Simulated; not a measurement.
# WS₂: electron bands, by element

Tungstenite (WS₂) in the hexagonal space group P6₃/mmc, a = 3.180 Å and c = 12.500 Å. Computed with r²SCAN (a plane-wave cutoff of 500 eV and 12 × 12 × 2 k-points). The size of the dots shows how much of each state lies on each element, as shares of the weight projected on atoms.

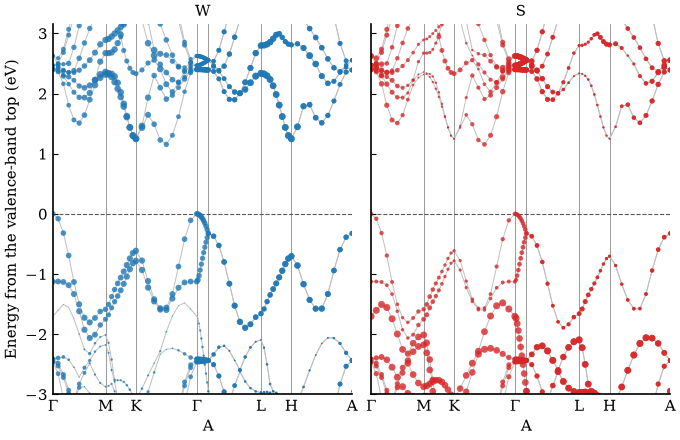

At the valence-band top, at Γ, 62 % of the weight lies on W and 38 % on S. At the conduction-band bottom, between Γ and K (about 50 % of the way from Γ), 56 % of the weight lies on W and 44 % on S. Along this path the valence-band top lies at Γ and the conduction-band bottom between Γ and K (about 50 % of the way from Γ). That makes an indirect gap of 1.15 eV. Vertical transitions start at 1.86 eV, at K. No spin–orbit coupling is included, which for W changes the bands noticeably.

Run time: 46 s on 2 threads of Arm Neoverse V1, shared host (SCF, bands and DOS, r2SCAN, WS2, 6 atoms, k-mesh 12×12×2, cutoff 500 eV, dense mesh 18×18×4).
